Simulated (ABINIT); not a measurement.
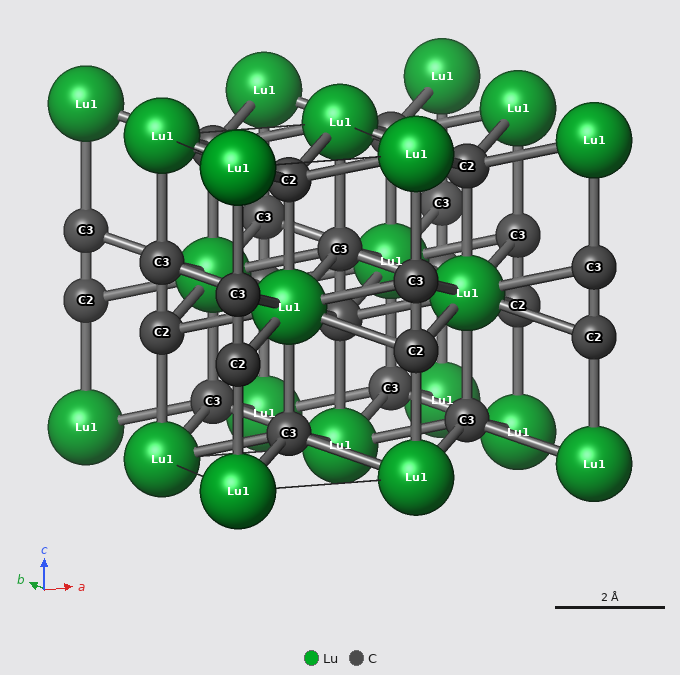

Fig. 1: The input geometry (ball-and-stick view of the cell 2 times as large as that of the calculation, set on its symmetry axes, repeated 2 × 2 × 1, seen slightly off an axis; atoms are numbered from 1 in the order of the input). An atom can appear more than once, as a periodic image.

# Run report: LuC2, positron calculation (part 1 of 2)

System: LuC2 (I4/mmm, 3 atoms in the cell).
Method: Kohn-Sham DFT of a periodic cell, LDA, JTH PAW LDA v2.0, no spin polarisation (ABINIT 10.8.3).

The structure derives from a Materials Project entry.

The input:
```
# Datasets
ndtset 2

# Pseudopotentials
pp_dirpath "./"
pseudos "Lu.LDA_PW-JTH.xml, C.LDA_PW-JTH.xml"

# Structure
acell 7.4476315371 7.4476315371 7.4476315371
rprim
    -0.4523986606     0.4523986606     0.7685511718
     0.4523986606    -0.4523986606     0.7685511718
     0.4523986606     0.4523986606    -0.7685511718
ntypat 2
znucl 71 6
natom 3
typat 1 2 2
xred
            0.0            0.0            0.0
   0.3920630000   0.3920630000            0.0
   0.6079370000   0.6079370000            0.0

# Plane-wave basis
ecut 17.0
pawecutdg 34.0
pawovlp 30

# Exchange and correlation
ixc 7

# SCF cycle
nstep 80

# Output
iomode 3
prteig 0
prtebands 0
prtwf 0

# Dataset 1: electrons
kptopt1 1
ngkpt1 7 7 7
nshiftk1 1
shiftk1 0.0 0.0 0.0
nband1 21
occopt1 3
tsmear1 0.05 eV
tolvrs1 1.0e-10
prtden1 1

# Dataset 2: positron in the electrons' density
positron2 1
ixcpositron2 1
getden2 1
kptopt2 0
nkpt2 1
kpt2 0.0 0.0 0.0
nband2 1
occopt2 2
occ2 1.0
posocc2 1.0
toldfe2 1.0e-7
nline2 10
nnsclo2 2
optforces2 0
optstress2 0
prtden2 0
```

Run on 1 thread of Arm Neoverse V2, 112 GiB of memory available, shared host.

Run as:
```bash
abinit run.abi > log 2>&1
```

The program's output:
```
.Version 10.8.3 of ABINIT
 DATASET    1 : space group I4/m m m (#139); Bravais tI (body-center tetrag.)
================================================================================
 Values of the parameters that define the memory need for DATASET  1.
     intxc =       0    ionmov =       0      iscf =      17    lmnmax =      32
     lnmax =       8     mgfft =      30  mpssoang =       4    mqgrid =    3001
     natom =       3  nloc_mem =       2    nspden =       1   nspinor =       1
    nsppol =       1      nsym =      16    n1xccc =       1    ntypat =       2
    occopt =       3   xclevel =       1
       mpw =         890          nfft =       27000          nkpt =          40
 PAW method is used; the additional fine FFT grid is defined by:
   mgfftf=        40    nfftf =     64000
================================================================================
================================================================================

 DATASET    2 : space group I4/m m m (#139); Bravais tI (body-center tetrag.)
================================================================================
 Values of the parameters that define the memory need for DATASET  2.
     intxc =       0    ionmov =       0      iscf =      17    lmnmax =      32
     lnmax =       8     mgfft =      30  mpssoang =       4    mqgrid =    3001
     natom =       3  nloc_mem =       2    nspden =       1   nspinor =       1
    nsppol =       1      nsym =      16    n1xccc =       1    ntypat =       2
    occopt =       2   xclevel =       1
       mpw =         432          nfft =       27000          nkpt =           1
 PAW method is used; the additional fine FFT grid is defined by:
   mgfftf=        40    nfftf =     64000
================================================================================
================================================================================

--------------------------------------------------------------------------------
------------- Echo of variables that govern the present computation ------------
--------------------------------------------------------------------------------
 -outvars: echo values of preprocessed input variables --------
            acell      7.4476315371E+00  7.4476315371E+00  7.4476315371E+00 Bohr
              amu      1.74967000E+02  1.20110000E+01
             ecut      1.70000000E+01 Hartree
           getden1          0
           getden2          1
              ixc           7
           jdtset        1    2
           kptopt1          1
           kptopt2          0
         kptrlatt        7    0    0      0    7    0      0    0    7
          kptrlen1     4.71701794E+01
          kptrlen2     3.00000000E+01
            natom           3
            nband1         21
            nband2          1
           ndtset           2
            ngfft          30      30      30
          ngfftdg          40      40      40
             nkpt1         40
             nkpt2          1
            nline1          4
            nline2         10
           nnsclo1          0
           nnsclo2          2
            nstep          80
             nsym          16
           ntypat           2
           occopt1          3
           occopt2          2
        optforces1          2
        optforces2          0
        optstress1          1
        optstress2          0
        pawecutdg      3.40000000E+01 Hartree
          pawovlp      3.0000000000E+01
         positron1          0
         positron2          1
           prtden1          1
           prtden2          0
        prtebands           0
           prteig           0
            prtwf           0
            rprim     -4.5239866060E-01  4.5239866060E-01  7.6855117180E-01
                       4.5239866060E-01 -4.5239866060E-01  7.6855117180E-01
                       4.5239866060E-01  4.5239866060E-01 -7.6855117180E-01
           shiftk1     0.00000000E+00  0.00000000E+00  0.00000000E+00
           shiftk2     5.00000000E-01  5.00000000E-01  5.00000000E-01
          spgroup         139
           toldfe1     0.00000000E+00 Hartree
           toldfe2     1.00000000E-07 Hartree
           tolvrs1     1.00000000E-10
           tolvrs2     0.00000000E+00
           tsmear1     1.83746611E-03 Hartree
           tsmear2     1.00000000E-02 Hartree
            typat      1  2  2
           useylm           1
           xangst      0.0000000000E+00  0.0000000000E+00  0.0000000000E+00
                       1.1620236238E-16 -9.6484386320E-17  2.3750784460E+00
                       5.1310942347E-17 -2.0736041861E-17  3.6828215497E+00
            xcart      0.0000000000E+00  0.0000000000E+00  0.0000000000E+00
                       2.1959064007E-16 -1.8232906557E-16  4.4882477905E+00
                       9.6963628299E-17 -3.9185440053E-17  6.9595240995E+00
             xred      0.0000000000E+00  0.0000000000E+00  0.0000000000E+00
                       3.9206300000E-01  3.9206300000E-01  5.5295745017E-18
                       6.0793700000E-01  6.0793700000E-01  8.5742162199E-18
            znucl       71.00000    6.00000

================================================================================

 chkinp: Checking input parameters for consistency, jdtset=   1.

 chkinp: Checking input parameters for consistency, jdtset=   2.

================================================================================
== DATASET  1 ==================================================================

--- !DatasetInfo
iteration_state: {dtset: 1, }
dimensions: {natom: 3, nkpt: 40, mband: 21, nsppol: 1, nspinor: 1, nspden: 1, mpw: 890, }
cutoff_energies: {ecut:  17.0, pawecutdg:  34.0, }
electrons: {nelect:   3.30000000E+01, charge:   0.00000000E+00, occopt:   3.00000000E+00, tsmear:   1.83746611E-03, }
meta: {optdriver: 0, ionmov: 0, optcell: 0, iscf: 17, paral_kgb: 0, }
...

 Exchange-correlation functional for the present dataset will be:
  LDA: Perdew-Wang 92 LSD fit to Ceperley-Alder data - ixc=7
  J.P.Perdew and Y.Wang, PRB 45, 13244 (1992)

 Real(R)+Recip(G) space primitive vectors, cartesian coordinates (Bohr,Bohr^-1):
 R(1)= -3.3692985  3.3692985  5.7238859  G(1)=  0.0000000  0.1483988  0.0873532
 R(2)=  3.3692985 -3.3692985  5.7238859  G(2)=  0.1483988  0.0000000  0.0873532
 R(3)=  3.3692985  3.3692985 -5.7238859  G(3)=  0.1483988  0.1483988  0.0000000
 Unit cell volume ucvol=  2.5991416E+02 bohr^3
 Angles (23,13,12)=  1.26204632E+02  1.26204632E+02  7.95520739E+01 degrees

 Coarse grid specifications (used for wave-functions):

 getcut: wavevector=  0.0000  0.0000  0.0000  ngfft=  30  30  30
         ecut(hartree)=     17.000   => boxcut(ratio)=   2.17066

 Fine grid specifications (used for densities):

 getcut: wavevector=  0.0000  0.0000  0.0000  ngfft=  40  40  40
         ecut(hartree)=     34.000   => boxcut(ratio)=   2.04652

--- Pseudopotential description ------------------------------------------------
- pspini: atom type   1  psp file is ./Lu.LDA_PW-JTH.xml
 Pseudopotential format is: paw10
 basis_size (lnmax)=  8 (lmn_size= 32), orbitals=   0   0   1   1   2   2   3   3
 Spheres core radius: rc_sph= 2.50723334
 Shapefunction is SIN type: shapef(r)=[sin(pi*r/rshp)/(pi*r/rshp)]**2
 Radius for shape functions =  2.31030136
 Compensation charge density is not taken into account in XC energy/potential

- pspini: atom type   2  psp file is ./C.LDA_PW-JTH.xml
 Pseudopotential format is: paw10
 basis_size (lnmax)=  4 (lmn_size=  8), orbitals=   0   0   1   1
 Spheres core radius: rc_sph= 1.50736703
 Shapefunction is SIN type: shapef(r)=[sin(pi*r/rshp)/(pi*r/rshp)]**2
 Radius for shape functions =  1.30052589
 Compensation charge density is not taken into account in XC energy/potential

   2.73124226E+03                                ecore*ucvol(ha*bohr**3)
--------------------------------------------------------------------------------

================================================================================

--- !BeginCycle
iteration_state: {dtset: 1, }
solver: {iscf: 17, nstep: 80, nline: 4, wfoptalg: 10, }
tolerances: {tolvrs: 1.00E-10, }
...

     iter   Etot(hartree)      deltaE(h)  residm     nres2
 ETOT  1  -286.70637082872    -2.867E+02 1.169E+01 1.702E+01
 ETOT  2  -289.72280047735    -3.016E+00 6.744E-01 2.217E+01
 ETOT  3  -289.67895856794     4.384E-02 2.752E-01 6.978E+00
 ETOT  4  -289.71113999446    -3.218E-02 1.888E+00 6.024E+00
 ETOT  5  -289.66145158870     4.969E-02 7.517E-02 8.408E-01
 ETOT  6  -289.67628286936    -1.483E-02 2.421E-01 1.776E+00
 ETOT  7  -289.68034784832    -4.065E-03 4.946E-02 2.477E+00
 ETOT  8  -289.67757309851     2.775E-03 1.108E-02 2.203E+00
 ETOT  9  -289.67380982487     3.763E-03 4.684E-03 1.725E+00
 ETOT 10  -289.67079379919     3.016E-03 1.897E-03 1.005E+00
 ETOT 11  -289.67041532589     3.785E-04 1.122E-03 7.397E-01
 ETOT 12  -289.67181238234    -1.397E-03 6.783E-04 9.519E-01
 ETOT 13  -289.67113519671     6.772E-04 6.379E-04 8.577E-01
 ETOT 14  -289.66525147393     5.884E-03 3.006E-02 2.634E-02
 ETOT 15  -289.66670501945    -1.454E-03 1.394E-03 5.339E-02
 ETOT 16  -289.66689741975    -1.924E-04 1.225E-03 2.321E-02
 ETOT 17  -289.66706371758    -1.663E-04 3.088E-04 1.334E-02
 ETOT 18  -289.66705792094     5.797E-06 6.646E-04 9.790E-03
 ETOT 19  -289.66728573389    -2.278E-04 3.507E-03 2.404E-02
 ETOT 20  -289.66748789223    -2.022E-04 1.642E-04 7.194E-02
 ETOT 21  -289.66745826344     2.963E-05 7.576E-04 6.754E-02
 ETOT 22  -289.66724622798     2.120E-04 3.194E-04 4.541E-02
 ETOT 23  -289.66708258493     1.636E-04 6.728E-04 2.451E-02
 ETOT 24  -289.66686260158     2.200E-04 2.311E-03 6.449E-03
 ETOT 25  -289.66690893618    -4.633E-05 2.516E-04 2.405E-03
 ETOT 26  -289.66696750082    -5.856E-05 3.633E-05 2.029E-03
 ETOT 27  -289.66695679486     1.071E-05 1.214E-04 6.849E-04
 ETOT 28  -289.66695528232     1.513E-06 3.757E-05 2.930E-04
 ETOT 29  -289.66696276687    -7.485E-06 8.896E-05 1.165E-03
 ETOT 30  -289.66696344763    -6.808E-07 6.463E-05 1.005E-03
 ETOT 31  -289.66696068977     2.758E-06 4.552E-05 5.555E-04
 ETOT 32  -289.66696311300    -2.423E-06 3.525E-05 9.505E-04
 ETOT 33  -289.66695859879     4.514E-06 3.768E-05 1.019E-04
 ETOT 34  -289.66695900273    -4.039E-07 4.647E-05 8.301E-06
 ETOT 35  -289.66695917309    -1.704E-07 5.982E-05 5.857E-05
 ETOT 36  -289.66695960266    -4.296E-07 3.852E-05 1.664E-04
 ETOT 37  -289.66695873357     8.691E-07 2.010E-05 2.258E-05
 ETOT 38  -289.66695889662    -1.630E-07 3.991E-05 3.981E-06
 ETOT 39  -289.66695892699    -3.037E-08 1.809E-05 3.222E-06
 ETOT 40  -289.66695894331    -1.631E-08 3.008E-05 7.192E-06
 ETOT 41  -289.66695893818     5.125E-09 1.212E-05 4.160E-06
 ETOT 42  -289.66695920846    -2.703E-07 2.192E-05 5.117E-05
 ETOT 43  -289.66695894570     2.628E-07 1.011E-05 8.907E-06
 ETOT 44  -289.66695900996    -6.426E-08 1.697E-05 2.248E-05
 ETOT 45  -289.66695887750     1.325E-07 8.922E-06 3.912E-07
 ETOT 46  -289.66695891156    -3.406E-08 1.321E-05 1.869E-06
 ETOT 47  -289.66695891076     8.014E-10 4.630E-06 6.901E-07
 ETOT 48  -289.66695890866     2.099E-09 1.012E-05 9.303E-08
 ETOT 49  -289.66695890861     4.280E-11 4.285E-06 3.919E-08
 ETOT 50  -289.66695890865    -3.513E-11 7.702E-06 3.500E-08
 ETOT 51  -289.66695890860     4.803E-11 4.144E-06 1.717E-08
 ETOT 52  -289.66695890864    -3.888E-11 5.866E-06 7.148E-09
 ETOT 53  -289.66695890871    -7.248E-11 5.197E-06 1.083E-08
 ETOT 54  -289.66695890867     4.405E-11 4.443E-06 1.308E-09
 ETOT 55  -289.66695890866     4.661E-12 4.001E-06 1.895E-10
 ETOT 56  -289.66695890867    -2.387E-12 3.355E-06 1.095E-10
 ETOT 57  -289.66695890867    -3.240E-12 2.971E-06 9.579E-11

 At SCF step   57       nres2   =  9.58E-11 < tolvrs=  1.00E-10 =>converged.

 Cartesian components of stress tensor (hartree/bohr^3)
  sigma(1 1)=  2.31273532E-04  sigma(3 2)=  0.00000000E+00
  sigma(2 2)=  2.31273532E-04  sigma(3 1)=  0.00000000E+00
  sigma(3 3)=  3.51726894E-04  sigma(2 1)=  0.00000000E+00

--- !ResultsGS
iteration_state: {dtset: 1, }
comment   : Summary of ground state results
lattice_vectors:
- [ -3.3692985,   3.3692985,   5.7238859, ]
- [  3.3692985,  -3.3692985,   5.7238859, ]
- [  3.3692985,   3.3692985,  -5.7238859, ]
lattice_lengths: [   7.44763,    7.44763,    7.44763, ]
lattice_angles: [126.205, 126.205,  79.552, ] # degrees, (23, 13, 12)
lattice_volume:   2.5991416E+02
convergence: {deltae: -3.240E-12, res2:  9.579E-11, residm:  2.971E-06, diffor: null, }
etotal    :  -2.89666959E+02
entropy   :   0.00000000E+00
fermie    :   2.72644253E-01
cartesian_stress_tensor: # hartree/bohr^3
- [  2.31273532E-04,   0.00000000E+00,   0.00000000E+00, ]
- [  0.00000000E+00,   2.31273532E-04,   0.00000000E+00, ]
- [  0.00000000E+00,   0.00000000E+00,   3.51726894E-04, ]
pressure_GPa:  -7.9856E+00
xred      :
- [  0.0000E+00,   0.0000E+00,   0.0000E+00, Lu]
- [  3.9206E-01,   3.9206E-01,   5.5296E-18,  C]
- [  6.0794E-01,   6.0794E-01,   8.5742E-18,  C]
cartesian_forces: # hartree/bohr
- [ -5.78241159E-19,   2.89120579E-19,  -0.00000000E+00, ]
- [ -1.22620473E-18,  -3.58842996E-19,   7.86075355E-03, ]
- [  1.80444589E-18,   6.97224171E-20,  -7.86075355E-03, ]
force_length_stats: {min:   6.46493269E-19, max:   7.86075355E-03, mean:   5.24050237E-03, }
...

 Integrated electronic density in atomic spheres:
 ------------------------------------------------
 Atom  Sphere_radius  Integrated_density
    1        2.50723         22.78626663
    2        1.50737          2.54614195
    3        1.50737          2.54614195
```

Cost: the ABINIT run behind this (3 atoms in its input) needed 2 min on one thread of Arm Neoverse V2. The machine was shared, so the time is rough.
